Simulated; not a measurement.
Geometry relaxation of Ti$_{2}$Cd (part 1 of 2)

- system: Ti$_{2}$Cd (I4/mmm, 3 atoms in the cell)
- method: DFT r2SCAN, scalar-relativistic, plane waves, PAW, no spin polarisation

The structure derives from an entry of the Crystallography Open Database. Figures and captions count atoms from 1; the log counts them from 0 in places.

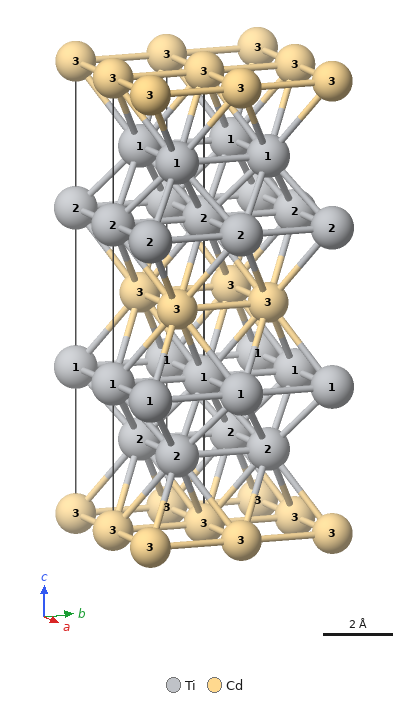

*The starting structure (ball-and-stick view of the cell 2 times as large as that of the calculation, set on its symmetry axes, repeated 2 × 2 × 1, seen slightly off an axis; atoms are numbered from 1 in the order of the input). An atom can appear more than once, as a periodic image.*

Near neighbours in the periodic cell (some may lie outside the picture): Ti has 4 Cd at 3.11 Å and 8 Ti at 2.84 to 2.87 Å; Cd has 4 Cd at 2.87 Å and 8 Ti at 3.11 Å.

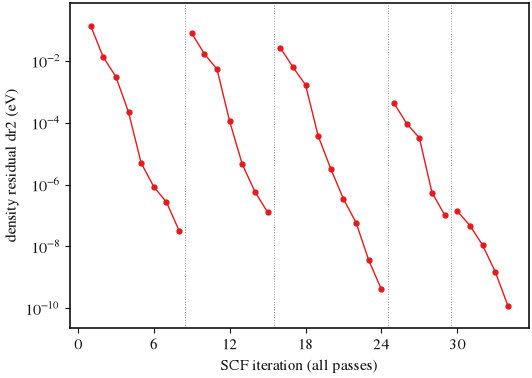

*Convergence of the self-consistent field: density residual dr2 against the SCF iteration. The dotted lines part the SCF passes of the relaxation: geometry steps, rejected trials and re-solves on a re-selected basis.*

The 5 passes take 5 to 9 iterations each, 34 in all.

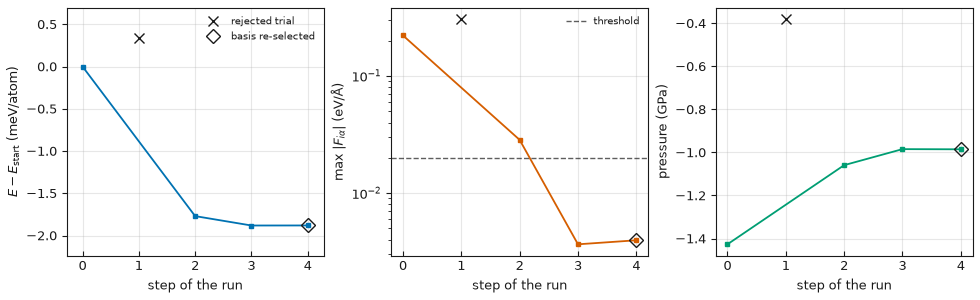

*Progress of the relaxation, step by step (the first geometry is step 0 here and step 1 in the log).*

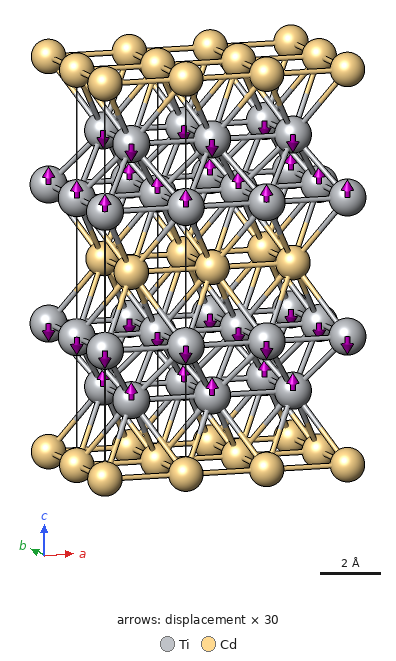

*The starting structure with the displacements (without the part carried along by the change of the cell) as pink arrows, magnified 30 times (ball-and-stick view of the cell 2 times as large as that of the calculation, set on its symmetry axes, repeated 3 × 2 × 1, seen slightly off an axis).*

The largest moves relative to the cell, 0.021 Å, are those of Ti1 and Ti2. Cd stays in place. The drawn cell changes at constant volume: a = b 2.865 → 2.853 Å (−0.4 %), c 13.420 → 13.533 Å (+0.8 %). Among the contacts that change: Ti1–Cd3 3.112 → 3.137 Å, Ti1–Ti2 2.837 → 2.814 Å, Ti1–Ti1 2.865 → 2.853 Å, Cd3–Cd3 2.865 → 2.853 Å. The space group stays I4/mmm (No. 139). Over 3 geometry steps the energy falls by 1.9 meV per atom. Largest force component: 0.22 eV/Å at the start, 0.004 eV/Å at the end. The pressure goes from −1.43 to −0.99 GPa. The line search rejected the trial step at point 1 (counted from 0) and went back. A last SCF at the same geometry on a re-selected plane-wave basis shifts the energy by +0.0 meV per atom. (Atoms are counted from 1 in the order of the input.)

The input that produced these results follows, with the program's output.

Input file:
```yaml
crystal:
  lattice:
    - [-1.4325000889, 1.4325000889, 6.7100004162]
    - [1.4325000889, -1.4325000889, 6.7100004162]
    - [1.4325000889, 1.4325000889, -6.7100004162]
  atoms:
    - { symbol: Ti, position: [0.324, 0.324, 0.0] }
    - { symbol: Ti, position: [0.676, 0.676, 0.0] }
    - { symbol: Cd, position: [0.0, 0.0, 0.0] }
basis:
  ecutwfc: 500
  ecutrho_ratio: 4
kpoints:
  mp_grid: { grid: [16, 16, 16] }
hamiltonian:
  xc: r2scan
scf:
  occupations: { method: gaussian, width: 0.05 }
output:
  forces: true
  stress: true
  eigenvalues: true
relax:
  f_tol: 0.02
  max_steps: 40
  cell: { stress_tol: 0.2, fix: [volume] }
```

Launched with:
```bash
dft run input.yaml --threads 4 --pin off --max-ram 9216MiB --backend cpu --events-out ev --progress --plain --runs-dir out
```

What the program printed:
```
basis.fft_grid_basis auto: the FFT boxes are laid along the combinations [[1, 0, 1], [0, 1, 1], [0, 0, 1]] of the cell's own vectors, 2.865, 2.865 and 7.009 Å long. The dense box has 24×24×54 points. Along the cell's own vectors, as sized, it would have 54×54×54, 5.06 times as many. Of the 16 symmetry operations that the crystal satisfies within crystal.symmetry.tolerance (time reversal apart; of a slab, those that keep its plane) the dense box along the cell's own vectors carries 16, and the one as laid loses 12 of those. basis.fft_grid_basis: typed keeps the cell's own vectors: state it where this run's energies or levels are differenced outside the engine with another run's, or held beside a run that keeps those vectors.
Engine: dft, aarch64-unknown-linux-gnu
Pseudopotentials: kind: paw
Pseudopotential: Ti, paw, valence charge 12, recommended cutoff 500 eV (meta_gga), Ti.paw
Pseudopotential: Cd, paw, valence charge 20, recommended cutoff 500 eV (meta_gga), Cd.paw
Functional definition: r2SCAN
  parameter k0 = 0.174
  parameter k1 = 0.065
  parameter a1 = 4.9479
  exchange = r2scan_x(k0 = k0, k1 = k1, a1 = a1)
  correlation = r2scan_c
Crystal: 3 atoms, lattice volume = 55.077 Å³
Basis set: ecut = 500 eV, 1429 PW (Γ), FFT grids on a1+a3, a2+a3, a3, exchange–correlation on 96×96×216 points (64 copies of the dense FFT grid, shifted against one another)
Bands: 27, of which v1, the nominal top of the filled ones, is band 22 counted from 1 (21 counted from 0)
Symmetry: 16 space group operations
Space group: I4/mmm (ITA 139), of the structure as read, at distance tolerance 3.8e-5 Å
k-points: 349 of 4096
Non-local potential: Ti, projectors of the file, l = 0: 3, l = 1: 2, l = 2: 3, l = 3: 1
Non-local potential: Cd, projectors of the file, l = 0: 3, l = 1: 2, l = 2: 2, l = 3: 1
PAW form: soft (Blöchl's): semilocal exchange-correlation on the pseudo side does not see the compensation charge
PAW frozen core: Ti, regenerated for the run's functional (the file was generated under x = pbe(κ = 0.804, μ = 0.2195149727645171), c = pbe(β = 0.06672455060314922))
PAW frozen core: Cd, regenerated for the run's functional (the file was generated under x = pbe(κ = 0.804, μ = 0.2195149727645171), c = pbe(β = 0.06672455060314922))
PAW one-centre angular grid: Ti, 590 points (default); XC on 160 Gauss nodes
PAW one-centre angular grid: Cd, 590 points (default); XC on 160 Gauss nodes
Initial density: superposition of atomic densities (neutral atoms: chi_scale 0, normalization atom), corrected by the library's trained network
Initial wavefunctions: pseudopotential atomic-orbital guess
Functional: x = r2scan, c = r2scan; τ floored in thin density (d = 2e-4 eV/Å³)
SCF iter   1: F=—  HF=-13277.155170 eV  |F-HF|=—  |Δ(HF+E_count)|=         —  Δρ=1.48e-2  dr2=1.38e-1  dr2_τ=2.23e-2  ethr=1.77e-3  ⟨swp⟩=3.7  Hψ=31742  notcnv=0
preconditioner: auto → Kerker (q_TF=auto, 2.628 Å⁻¹)  [metal: Δε(μ)=0.015 eV  Ē_g=7.198 eV  σ=0.050 eV  W_gap=0.16  n_scr=20 (ndim 8)  ℏωp=22.4 eV  f_vac=0.000  D(μ)=1.70/eV (n_scr^D=12)]
SCF iter   2: F=—  HF=-13277.194643 eV  |F-HF|=—  |Δ(HF+E_count)|=   3.95e-2  Δρ=5.12e-3  dr2=1.33e-2  dr2_τ=1.29e-3  ethr=3.14e-4  ⟨swp⟩=2.3  Hψ=18549  notcnv=0  defer=261
SCF iter   3: F=—  HF=-13277.196380 eV  |F-HF|=—  |Δ(HF+E_count)|=   1.74e-3  Δρ=2.54e-3  dr2=3.07e-3  dr2_τ=1.94e-4  ethr=3.02e-5  ⟨swp⟩=2.0  Hψ=11989  notcnv=0  defer=261
SCF iter   4: F=—  HF=-13277.197816 eV  |F-HF|=—  |Δ(HF+E_count)|=   1.44e-3  Δρ=5.03e-4  dr2=2.19e-4  dr2_τ=3.45e-6  ethr=6.97e-6  ⟨swp⟩=2.7  Hψ=14863  notcnv=0  defer=261
SCF iter   5: F=—  HF=-13277.197859 eV  |F-HF|=—  |Δ(HF+E_count)|=   4.22e-5  Δρ=1.31e-4  dr2=5.00e-6  dr2_τ=7.26e-7  ethr=4.98e-7  ⟨swp⟩=2.4  Hψ=12737  notcnv=0  defer=261
SCF iter   6: F=—  HF=-13277.197870 eV  |F-HF|=—  |Δ(HF+E_count)|=   1.11e-5  Δρ=4.04e-5  dr2=8.49e-7  dr2_τ=5.70e-8  ethr=1.14e-8  ⟨swp⟩=2.0  Hψ=15849  notcnv=0  defer=261
SCF iter   7: F=—  HF=-13277.197870 eV  |F-HF|=—  |Δ(HF+E_count)|=   3.83e-7  Δρ=1.60e-5  dr2=2.70e-7  dr2_τ=3.07e-9  ethr=1.93e-9  ⟨swp⟩=2.0  Hψ=16364  notcnv=0  defer=261
SCF iter   8: F=-13277.197870 eV  HF=-13277.197870 eV  |F-HF|=1.71e-9  |Δ(HF+E_count)|=   1.09e-7  Δρ=5.92e-6  dr2=3.23e-8  dr2_τ=4.01e-10  ethr=2.27e-10  ⟨swp⟩=7.1  Hψ=33074  notcnv=0
SCF 1 converged in 8 iterations: F = -13277.197870 eV  dr2 = 3.23e-8
  greatest PAW one-centre occupation: 1.001 electrons in one spin orbital (limit 2), on the Cd atom at site 2 (counted from 0), in its partial waves of l = 0
relax step   1: F+E_penalty+E_count = -13277.19787016 eV  Δ(F+E_penalty+E_count) = +0.000e0 eV  max|allowed force component| = 2.213e-1 eV/Å  Δτ_max = 0.0000 Å  P = -1.427 GPa  Ω = 55.077 Å³  fix = [volume]  reactions: volume -1.427 GPa  (8 SCF iters, dr2 threshold 1.00e-7 eV, accepted)
Basis set: ecut = 500 eV, 1405 PW (Γ), FFT grids on a1+a3, a2+a3, a3, exchange–correlation on 96×96×216 points (64 copies of the dense FFT grid, shifted against one another)
Initial density: handed on by an earlier stage of this run
Initial wavefunctions: those handed on with the density
iter 1 solved again at ethr=1.89e-4 eV; its pass at ethr=3.10e-3 eV (dr2=8.30e-2 eV) is discarded
SCF iter   1: F=—  HF=-13277.082003 eV  |F-HF|=—  |Δ(HF+E_count)|=         —  Δρ=6.73e-3  dr2=7.80e-2  dr2_τ=2.18e-1  ethr=1.89e-4  ⟨swp⟩=1.0  Hψ=46610  notcnv=0
preconditioner: auto → Kerker (q_TF=auto, 2.628 Å⁻¹)  [metal: Δε(μ)=0.004 eV  Ē_g=6.973 eV  σ=0.050 eV  W_gap=0.04  n_scr=20 (ndim 8)  ℏωp=22.4 eV  f_vac=0.000  D(μ)=2.62/eV (n_scr^D=22)]
SCF iter   2: F=—  HF=-13277.198773 eV  |F-HF|=—  |Δ(HF+E_count)|=   1.17e-1  Δρ=2.65e-3  dr2=1.68e-2  dr2_τ=3.10e-4  ethr=1.77e-4  ⟨swp⟩=2.0  Hψ=16192  notcnv=0
SCF iter   3: F=—  HF=-13277.197529 eV  |F-HF|=—  |Δ(HF+E_count)|=   1.24e-3  Δρ=1.26e-3  dr2=5.37e-3  dr2_τ=7.50e-5  ethr=3.81e-5  ⟨swp⟩=2.0  Hψ=11155  notcnv=0
SCF iter   4: F=—  HF=-13277.196830 eV  |F-HF|=—  |Δ(HF+E_count)|=   6.99e-4  Δρ=2.83e-4  dr2=1.10e-4  dr2_τ=2.99e-6  ethr=1.22e-5  ⟨swp⟩=2.0  Hψ=10909  notcnv=0
SCF iter   5: F=—  HF=-13277.196839 eV  |F-HF|=—  |Δ(HF+E_count)|=   9.43e-6  Δρ=1.01e-4  dr2=4.49e-6  dr2_τ=4.60e-7  ethr=2.50e-7  ⟨swp⟩=2.0  Hψ=11062  notcnv=0
SCF iter   6: F=—  HF=-13277.196841 eV  |F-HF|=—  |Δ(HF+E_count)|=   2.17e-6  Δρ=2.78e-5  dr2=5.85e-7  dr2_τ=1.09e-8  ethr=1.02e-8  ⟨swp⟩=2.0  Hψ=11177  notcnv=0
SCF iter   7: F=-13277.196841 eV  HF=-13277.196842 eV  |F-HF|=8.00e-8  |Δ(HF+E_count)|=   1.08e-7  Δρ=7.44e-6  dr2=1.27e-7  dr2_τ=1.68e-9  ethr=6.82e-10  ⟨swp⟩=5.1  Hψ=34726  notcnv=0
SCF 2 converged in 7 iterations: F = -13277.196841 eV  dr2 = 1.27e-7
relax step   2: F+E_penalty+E_count = -13277.19684145 eV  Δ(F+E_penalty+E_count) = +1.029e-3 eV  max|allowed force component| = 3.070e-1 eV/Å  Δτ_max = 0.0422 Å  P = -0.379 GPa  Ω = 55.077 Å³  energy of the carried Pulay correction = -6.080e-18 eV  fix = [volume]  (7 SCF iters, dr2 threshold 3.00e-7 eV, rejected (line search))
iter 1 solved again at ethr=5.98e-5 eV; its pass at ethr=3.10e-3 eV (dr2=2.63e-2 eV) is discarded
```

Cost: the r2SCAN fixed-volume relaxation behind this (3 atoms in its input) took 76 s (wall time) on 4 threads of Arm Neoverse V2, with a peak memory of 0.92 GiB. The host was shared with other jobs. The program was a development build.
